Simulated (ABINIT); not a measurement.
## RbCl (Pm-3m): G0W0 in ABINIT against the k mesh

Aim: move the k mesh of a G0W0 run on RbCl (Pm-3m) over a wide range.

Main program and level: ABINIT 10.8.3; LDA and many-body steps on it, plane waves.

### Step 1. The structure

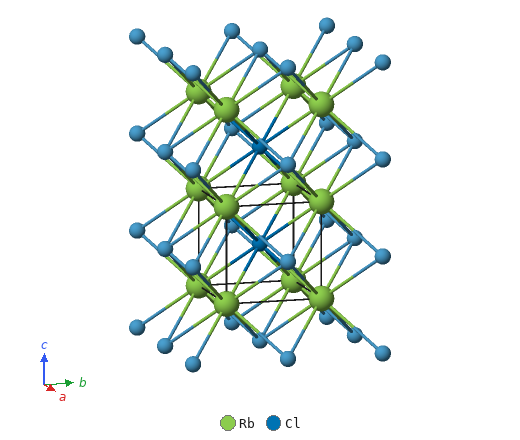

The cell as given, slightly off an axis (rubidium green, chlorine blue). 1×1×2 cells are drawn. Some periodic images of atoms are drawn too.

The cell and positions are those that the Materials Project relaxed with its own functionals (PBE, PBE+U or r2SCAN), kept fixed. This is not the form that RbCl usually takes at ambient conditions.

### Step 2. Empty states on the mesh, 2×2×2 mesh, 115 bands

This step: ABINIT 10.8.3; DFT, LDA, plane waves, norm-conserving pseudopotentials.

The sums over transitions need many empty states on a uniform mesh; this step solves for them.

Input file run.abi:

```
acell 3*1.0 Angstrom
rprim 
  3.935970510000 0.000000000000 0.000000000000
  0.000000000000 3.935970510000 0.000000000000
  0.000000000000 0.000000000000 3.935970510000
ntypat 2
znucl 37 17
natom 2
typat 1 2
xred 
  0.000000000000 0.000000000000 0.000000000000
  0.500000000000 0.500000000000 0.500000000000
pp_dirpath "pseudos"
pseudos "Rb.upf, Cl.upf"
ecut 24
ngkpt 2 2 2
nshiftk 1
shiftk 0 0 0
kptopt 1
chksymbreak 0
irdden 1
istwfk *1
nband 115
prtvol 0
optdriver 6
gwr_task "HDIAGO"
paral_kgb 0
occopt 1
indata_prefix "in"
outdata_prefix "out"
tmpdata_prefix "tmp"
```

Command:

```console
$ OMP_NUM_THREADS=1 mpirun -n 4 abinit run.abi > log
```

Numbers of over 12 decimals in the logs are rounded to 6 here.

The log of the run:

```text
.Version 10.8.3 of ABINIT. v10.8.2 released Aug 2026.

 Symmetries : space group Pm -3 m (#221); Bravais cP (primitive cubic)
[... echo of the input left out ...]
== DATASET  1 ==================================================================
-   mpi_nproc: 4, omp_nthreads: 1 (-1 if OMP is not activated)

--- !DatasetInfo
iteration_state: {dtset: 1, }
dimensions: {natom: 2, nkpt: 4, mband: 115, nsppol: 1, nspinor: 1, nspden: 1, mpw: 2360, }
cutoff_energies: {ecut:  24.0, pawecutdg:  -1.0, }
[...]
Indirect band gap semiconductor
 Fundamental gap:     4.524 (eV)
   VBM:    -0.461 (eV) at k: [ 5.0000E-01,  5.0000E-01,  0.0000E+00]
   CBM:     4.063 (eV) at k: [ 0.0000E+00,  0.0000E+00,  0.0000E+00]
 Direct gap:         4.620 (eV) at k: [ 0.0000E+00,  0.0000E+00,  0.0000E+00]

== END DATASET(S) ==============================================================
================================================================================

 -outvars: echo values of variables after computation  --------
           etotal      0.0000000000E+00
            nband         115
             nkpt           4
          spgroup         221
 [... the other variables as echoed above ...]

 Calculation completed.
```

Elapsed: 9.9 s, on 4 MPI ranks of Arm Neoverse V2, shared host; peak memory 1.4 GiB; 39 s of CPU time.

Numbers from this step:

```yaml
gap: 4.524 eV
k_of_the_valence_top: 0.5, 0.5, 0
k_of_the_conduction_bottom: 0, 0, 0
least_direct_gap: 4.620 eV
k_points_computed: 4
lowest_point_of_the_top_converged_band_above_the_valence_top: 73.7614 eV
```

On this mesh the gap is 4.524 eV.

The density comes from a self-consistent run that is not shown.

### Step 3. Empty states on the mesh, 1×1×1 mesh, 37 bands

Edit run.abi of step 2 so:

```diff
@@ -15,3 +15,3 @@
 ecut 24
-ngkpt 2 2 2
+ngkpt 1 1 1
 nshiftk 1
@@ -20,10 +20,10 @@
 chksymbreak 0
+iscf -2
 irdden 1
 istwfk *1
-nband 115
+nband 37
+nbdbuf 4
+tolwfr 1e-09
+nstep 60
 prtvol 0
-optdriver 6
-gwr_task "HDIAGO"
-paral_kgb 0
-occopt 1
 indata_prefix "in"
```

The log of the run:

```text
.Version 10.8.3 of ABINIT. v10.8.2 released Aug 2026.

 Symmetries : space group Pm -3 m (#221); Bravais cP (primitive cubic)
[... echo of the input left out ...]
== DATASET  1 ==================================================================
-   mpi_nproc: 4, omp_nthreads: 1 (-1 if OMP is not activated)
-    --> not optimal distribution: autoparal keyword recommended in input file <--

--- !DatasetInfo
iteration_state: {dtset: 1, }
dimensions: {natom: 2, nkpt: 1, mband: 37, nsppol: 1, nspinor: 1, nspden: 1, mpw: 2325, }
cutoff_energies: {ecut:  24.0, pawecutdg:  -1.0, }
[...]
0.56385    0.56385    0.56385    0.61827    0.61827    0.61827    0.62022    0.62022
   0.62022    0.79812    0.87473    0.95776    0.95776    0.98443    0.98443    1.03566
   1.03566    1.03566    1.22901    1.22927    1.23105

== END DATASET(S) ==============================================================
================================================================================

 -outvars: echo values of variables after computation  --------
            nband          37
             nkpt           1
          spgroup         221
 [... the other variables as echoed above ...]

 Calculation completed.
```

Run time: 2.9 s. Hardware: 4 MPI ranks; peak memory 0.07 GiB; 11 s of CPU time.

Numbers from this step:

```
gap                                                           : 4.620 eV
k of the valence top                                          : 0, 0, 0
k of the conduction bottom                                    : 0, 0, 0
least direct gap                                              : 4.620 eV
k points computed                                             : 1
lowest point of the top converged band, above the valence top : 28.74 eV
```

On this mesh the gap is 4.620 eV.

### Step 4. Empty states on the mesh, 4×4×4 mesh, 37 bands

Edit run.abi of step 3 so:

```diff
@@ -15,3 +15,3 @@
 ecut 24
-ngkpt 1 1 1
+ngkpt 4 4 4
 nshiftk 1
```

The log of the run:

```text
.Version 10.8.3 of ABINIT. v10.8.2 released Aug 2026.

 Symmetries : space group Pm -3 m (#221); Bravais cP (primitive cubic)
[... echo of the input left out ...]
== DATASET  1 ==================================================================
-   mpi_nproc: 4, omp_nthreads: 1 (-1 if OMP is not activated)

--- !DatasetInfo
iteration_state: {dtset: 1, }
dimensions: {natom: 2, nkpt: 10, mband: 37, nsppol: 1, nspinor: 1, nspden: 1, mpw: 2360, }
cutoff_energies: {ecut:  24.0, pawecutdg:  -1.0, }
[...]
0.56385    0.56385    0.56385    0.61827    0.61827    0.61827    0.62022    0.62022
   0.62022    0.79812    0.87473    0.95776    0.95776    0.98443    0.98443    1.03566
   1.03566    1.03566    1.22901    1.22927    1.23105
 prteigrs : prtvol=0 or 1, do not print more k-points.

== END DATASET(S) ==============================================================
================================================================================

 -outvars: echo values of variables after computation  --------
            nband          37
             nkpt          10
          spgroup         221
 [... the other variables as echoed above ...]

 Calculation completed.
```

It took 5.7 s on 4 MPI ranks; peak memory 0.26 GiB; 22 s of CPU time.

This step gave:

- gap: 4.523 eV
- k of the valence top: 0.5, 0.5, 0
- k of the conduction bottom: 0, 0, 0
- least direct gap: 4.620 eV
- k points computed: 10
- lowest point of the top converged band, above the valence top: 26.78 eV

On this mesh the gap is 4.523 eV.

### Step 5. Screening, 1×1×1 mesh, 33 bands, screening to 106.1 eV

The RPA dielectric matrix is built and inverted for each q.

This step: RPA screening on LDA, plane waves, norm-conserving pseudopotentials.

Edit run.abi of step 4 so:

```diff
@@ -15,3 +15,3 @@
 ecut 24
-ngkpt 4 4 4
+ngkpt 1 1 1
 nshiftk 1
@@ -20,10 +20,11 @@
 chksymbreak 0
-iscf -2
-irdden 1
 istwfk *1
-nband 37
-nbdbuf 4
-tolwfr 1e-09
-nstep 60
-prtvol 0
+occopt 1
+irdwfk 1
+optdriver 3
+nband 33
+ecuteps 3.9
+inclvkb 2
+awtr 1
+symchi 1
 indata_prefix "in"
```

The log of the run:

```text
.Version 10.8.3 of ABINIT. v10.8.2 released Aug 2026.

 Symmetries : space group Pm -3 m (#221); Bravais cP (primitive cubic)
[... echo of the input left out ...]
== DATASET  1 ==================================================================
-   mpi_nproc: 4, omp_nthreads: 1 (-1 if OMP is not activated)

--- !DatasetInfo
iteration_state: {dtset: 1, }
dimensions: {natom: 2, nkpt: 1, mband: 33, nsppol: 1, nspinor: 1, nspden: 1, mpw: 2325, }
cutoff_energies: {ecut:  24.0, pawecutdg:  -1.0, }
electrons: {nelect:   1.60000000E+01, charge:   0.00000000E+00, occopt:   1.00000000E+00, tsmear:   1.00000000E-02, }

 SCREENING: Calculation of the susceptibility and dielectric matrices

 Based on a program developped by R.W. Godby, V. Olevano, G. Onida, and L. Reining.
 Incorporated in ABINIT by V. Olevano, G.-M. Rignanese, and M. Torrent.
.Using double precision arithmetic ; gwpc =  8

[... cell and pseudopotentials left out ...]
--------------------------------------------------------------------------------

 ==== K-mesh for the wavefunctions ====
 Number of points in the irreducible wedge :     1
[... list of points left out ...]
 Together with 48 symmetry operations and time-reversal symmetry
 yields     1 points in the full Brillouin Zone.

 ==== Q-mesh for the screening function ====
 Number of points in the irreducible wedge :     1
[... list of points left out ...]
 Together with 48 symmetry operations and time-reversal symmetry
 yields     1 points in the full Brillouin Zone.

 setmesh: FFT mesh size selected  =    24x   24x   24
          total number of points  =        13824

 vcoul_init : cutoff-mode = AUXILIARY_FUNCTION
 q-points for optical limit:   1
     1)      0.000010    0.000020    0.000030

- screening: taking advantage of time-reversal symmetry
- Maximum band index for partially occupied states nbvw = 8
- Remaining bands to be divided among processors   nbcw = 25
- Number of bands treated by each node ~6

 Number of electrons calculated from density =   16.0000; Expected =   16.0000
 average of density, n =  0.038884
 r_s =    1.8311
 omega_plasma =   19.0213 [eV]

 calculating chi0 at frequencies [eV] :
  1    0.000000E+00    0.000000E+00
  2    0.000000E+00    1.902127E+01

--------------------------------------------------------------------------------
  q-point number  1        q = ( 0.000000, 0.000000, 0.000000) [r.l.u.]
--------------------------------------------------------------------------------
[... chi0 elements left out ...]
 For q-point:  0.000010 0.000020 0.000030
  dielectric constant =   6.2024
  dielectric constant without local fields =   7.1578

  Average fulfillment of the sum rule on Im[epsilon] for q-point    1 :     43.66  [%]
[... wings left out ...]
== END DATASET(S) ==============================================================
================================================================================

 -outvars: echo values of variables after computation  --------
           etotal      0.0000000000E+00
            nband          33
             nkpt           1
          spgroup         221
 [... the other variables as echoed above ...]

 Calculation completed.
```

Elapsed: 1.9 s, on 4 MPI ranks; peak memory 0.08 GiB; 7.1 s of CPU time.

Numbers from this step:

```yaml
eps_infinity_with_local_fields_on_this_mesh_along_the_program_s_q_direction: 6.202
the_same_without_local_fields: 7.158
plasma_frequency: 19.02 eV
plane_waves_in_the_screening_matrix: 147
```

Local fields lower ε∞ by 13 %. On a Γ-centred mesh this coarse the value itself is usually too large, while a short band sum pulls it down.

### Step 6. 1×1×1

This step: G0W0 on LDA, plane waves, norm-conserving pseudopotentials.

Edit run.abi of step 5 so:

```diff
@@ -23,8 +23,15 @@
 irdwfk 1
-optdriver 3
+optdriver 4
 nband 33
+gwcalctyp 0
+ecutsigx 24
+symsigma 1
+nkptgw 1
+kptgw 
+  0.0000000000 0.0000000000 0.0000000000
+bdgw 
+  6 11
 ecuteps 3.9
-inclvkb 2
-awtr 1
-symchi 1
+irdscr 1
+ppmodel 1
 indata_prefix "in"
```

The log of the run:

```text
.Version 10.8.3 of ABINIT. v10.8.2 released Aug 2026.

 Symmetries : space group Pm -3 m (#221); Bravais cP (primitive cubic)
[... echo of the input left out ...]
== DATASET  1 ==================================================================
-   mpi_nproc: 4, omp_nthreads: 1 (-1 if OMP is not activated)

--- !DatasetInfo
iteration_state: {dtset: 1, }
dimensions: {natom: 2, nkpt: 1, mband: 33, nsppol: 1, nspinor: 1, nspden: 1, mpw: 2325, }
cutoff_energies: {ecut:  24.0, pawecutdg:  -1.0, }
electrons: {nelect:   1.60000000E+01, charge:   0.00000000E+00, occopt:   1.00000000E+00, tsmear:   1.00000000E-02, }

 SIGMA: Calculation of the GW corrections

 Based on a program developped by R.W. Godby, V. Olevano, G. Onida, and L. Reining.
 Incorporated in ABINIT by V. Olevano, G.-M. Rignanese, and M. Torrent.
.Using double precision arithmetic ; gwpc =  8

[... cell and pseudopotentials left out ...]
--------------------------------------------------------------------------------

 ==== K-mesh for the wavefunctions ====
 Number of points in the irreducible wedge :     1
[... list of points left out ...]
 Together with 48 symmetry operations and time-reversal symmetry
 yields     1 points in the full Brillouin Zone.

 ==== Q-mesh for screening function ====
 Number of points in the irreducible wedge :     1
[... list of points left out ...]
 Together with 48 symmetry operations and time-reversal symmetry
 yields     1 points in the full Brillouin Zone.

 vcoul_init : cutoff-mode = AUXILIARY_FUNCTION
 q-points for optical limit:   1
     1)      0.000010    0.000020    0.000030
 setmesh: FFT mesh size selected  =    36x   36x   36
          total number of points  =        46656

 Number of electrons calculated from density =   16.0000; Expected =   16.0000
 average of density, n =  0.038884
 r_s =    1.8311
 omega_plasma =   19.0213 [eV]

 === KS Band Gaps ===
  >>>> For spin  1
   Minimum direct gap =   4.6201 [eV], located at k-point      :   0.0000  0.0000  0.0000
   Fundamental gap    =   4.6201 [eV], Top of valence bands at :   0.0000  0.0000  0.0000
                                       Bottom of conduction at :   0.0000  0.0000  0.0000
 SIGMA fundamental parameters:
 PLASMON POLE MODEL  1
 number of plane-waves for SigmaX                 2325
 number of plane-waves for SigmaC and W            147
 number of plane-waves for wavefunctions          2325
 number of bands                                    33
 number of independent spin polarizations            1
 number of spinorial components                      1
 number of k-points in IBZ                           1
 number of q-points in IBZ                           1
 number of symmetry operations                      48
 number of k-points in BZ                            1
 number of q-points in BZ                            1
 number of frequencies for dSigma/dE                 9
 frequency step for dSigma/dE [eV]                0.25
 number of omega for Sigma on real axis              0
 max omega for Sigma on real axis  [eV]           0.00
 zcut for avoiding poles [eV]                     0.10

 EPSILON^-1 parameters (SCR file):
 dimension of the eps^-1 matrix on file            147
 dimension of the eps^-1 matrix used               147
 number of plane-waves for wavefunctions          2325
 number of bands                                    33
 number of q-points in IBZ                           1
 number of frequencies                               2
 number of real frequencies                          1
 number of imag frequencies                          1

 matrix elements of self-energy operator (all in [eV])

 Perturbative Calculation

--- !SelfEnergy_ee
iteration_state: {dtset: 1, }
kpoint     : [   0.000,    0.000,    0.000, ]
spin       : 1
KS_gap     :    4.620
QP_gap     :    5.995
Delta_QP_KS:    1.375
data: !SigmaeeData |
     Band     E0 <VxcDFT>   SigX SigC(E0)      Z dSigC/dE  Sig(E)    E-E0       E
        6  -0.557 -14.239 -21.596   5.419   0.739  -0.353 -15.671  -1.432  -1.990
        7  -0.557 -14.239 -21.596   5.419   0.739  -0.353 -15.671  -1.432  -1.990
        8  -0.557 -14.239 -21.596   5.419   0.739  -0.353 -15.671  -1.432  -1.990
        9   4.063  -7.993  -2.758  -5.309   0.776  -0.289  -8.050  -0.057   4.006
       10   5.467  -7.727  -2.455  -5.206   0.779  -0.284  -7.676   0.052   5.519
       11   5.467  -7.727  -2.455  -5.206   0.779  -0.284  -7.676   0.052   5.519

 New Fermi energy :        3.704324E-02 Ha ,    1.007998E+00 eV

 === QP Band Gaps ===
  >>>> For spin  1
   Minimum direct gap =   5.9950 [eV], located at k-point      :   0.0000  0.0000  0.0000
   Fundamental gap    =   5.9950 [eV], Top of valence bands at :   0.0000  0.0000  0.0000
                                       Bottom of conduction at :   0.0000  0.0000  0.0000

== END DATASET(S) ==============================================================
================================================================================

 -outvars: echo values of variables after computation  --------
           etotal      0.0000000000E+00
            nband          33
             nkpt           1
          spgroup         221
 [... the other variables as echoed above ...]

 Calculation completed.
```

Wall time 1.9 s (4 MPI ranks); peak memory 0.1 GiB; 7.5 s of CPU time.

This step gave:

- G0W0 gap on the points computed: 5.996 eV
- starting gap on the mesh: 4.620 eV
- k of the valence top: 0, 0, 0
- k of the conduction bottom: 0, 0, 0
- Z at the valence top: 0.739
- Z at the conduction bottom: 0.776
- least direct G0W0 gap on the computed points: 5.996 eV

### Step 7. Screening, 2×2×2 mesh, 33 bands, screening to 106.1 eV

This step: RPA screening on LDA, plane waves, norm-conserving pseudopotentials.

Edit run.abi of step 6 so:

```diff
@@ -15,3 +15,3 @@
 ecut 24
-ngkpt 1 1 1
+ngkpt 2 2 2
 nshiftk 1
@@ -23,15 +23,8 @@
 irdwfk 1
-optdriver 4
+optdriver 3
 nband 33
-gwcalctyp 0
-ecutsigx 24
-symsigma 1
-nkptgw 1
-kptgw 
-  0.0000000000 0.0000000000 0.0000000000
-bdgw 
-  6 11
 ecuteps 3.9
-irdscr 1
-ppmodel 1
+inclvkb 2
+awtr 1
+symchi 1
 indata_prefix "in"
```

The log of the run:

```text
.Version 10.8.3 of ABINIT. v10.8.2 released Aug 2026.

 Symmetries : space group Pm -3 m (#221); Bravais cP (primitive cubic)
[... echo of the input left out ...]
== DATASET  1 ==================================================================
-   mpi_nproc: 4, omp_nthreads: 1 (-1 if OMP is not activated)

--- !DatasetInfo
iteration_state: {dtset: 1, }
dimensions: {natom: 2, nkpt: 4, mband: 33, nsppol: 1, nspinor: 1, nspden: 1, mpw: 2360, }
cutoff_energies: {ecut:  24.0, pawecutdg:  -1.0, }
electrons: {nelect:   1.60000000E+01, charge:   0.00000000E+00, occopt:   1.00000000E+00, tsmear:   1.00000000E-02, }

 SCREENING: Calculation of the susceptibility and dielectric matrices

 Based on a program developped by R.W. Godby, V. Olevano, G. Onida, and L. Reining.
 Incorporated in ABINIT by V. Olevano, G.-M. Rignanese, and M. Torrent.
.Using double precision arithmetic ; gwpc =  8

[... cell and pseudopotentials left out ...]
--------------------------------------------------------------------------------

 ==== K-mesh for the wavefunctions ====
 Number of points in the irreducible wedge :     4
[... list of points left out ...]
 Together with 48 symmetry operations and time-reversal symmetry
 yields     8 points in the full Brillouin Zone.

 ==== Q-mesh for the screening function ====
 Number of points in the irreducible wedge :     4
[... list of points left out ...]
 Together with 48 symmetry operations and time-reversal symmetry
 yields     8 points in the full Brillouin Zone.

 setmesh: FFT mesh size selected  =    24x   24x   24
          total number of points  =        13824

 vcoul_init : cutoff-mode = AUXILIARY_FUNCTION
 q-points for optical limit:   1
     1)      0.000010    0.000020    0.000030

- screening: taking advantage of time-reversal symmetry
- Maximum band index for partially occupied states nbvw = 8
- Remaining bands to be divided among processors   nbcw = 25
- Number of bands treated by each node ~6

 Number of electrons calculated from density =   16.0000; Expected =   16.0000
 average of density, n =  0.038884
 r_s =    1.8311
 omega_plasma =   19.0213 [eV]

 calculating chi0 at frequencies [eV] :
  1    0.000000E+00    0.000000E+00
  2    0.000000E+00    1.902127E+01

--------------------------------------------------------------------------------
  q-point number  1        q = ( 0.000000, 0.000000, 0.000000) [r.l.u.]
--------------------------------------------------------------------------------
[... chi0 elements left out ...]
 For q-point:  0.000010 0.000020 0.000030
  dielectric constant =   3.1266
  dielectric constant without local fields =   3.6157

  Average fulfillment of the sum rule on Im[epsilon] for q-point    1 :     47.42  [%]
[... wings left out ...]
  q-point number  2        q = ( 0.500000, 0.000000, 0.000000) [r.l.u.]
--------------------------------------------------------------------------------
[... chi0 elements left out ...]
  Average fulfillment of the sum rule on Im[epsilon] for q-point    2 :     63.95  [%]

 [... 2 further q-points ...]
```

Elapsed: 2.2 s, on 4 MPI ranks; peak memory 0.09 GiB.

Numbers from this step:

* ε∞ with local fields, on this mesh, along the program's q direction: 3.127
* the same without local fields: 3.616
* plasma frequency: 19.02 eV
* plane waves in the screening matrix: 147

[end of part 1 of 2]

[Paths, hosts, dates, memory and timing lines, banners, echoed tables and standing remarks are left out of the program output.]

[Logs are printed without paths, hosts, clocks, repeated set-up lines and the standing remarks that a program may print on its own settings, such as how far it seeks lower states.]

[Runs of the session that timed out or met a known fault of the program may be left out.]

[Hosts, paths, dates, database ids (printed as entryN), source tags and the programs' standing remarks are cut or masked in the printed files.]

[G0W0 gaps are taken among the corrected bands and points alone; a level outside them can change the order at an edge.]

[Where the unnamed code stands beside ABINIT at settings called matched, ABINIT's density can come from a denser mesh and the files from another edition; pairs whose starting gaps differed by over 0.03 eV were left out, so agreement reads better than it is.]
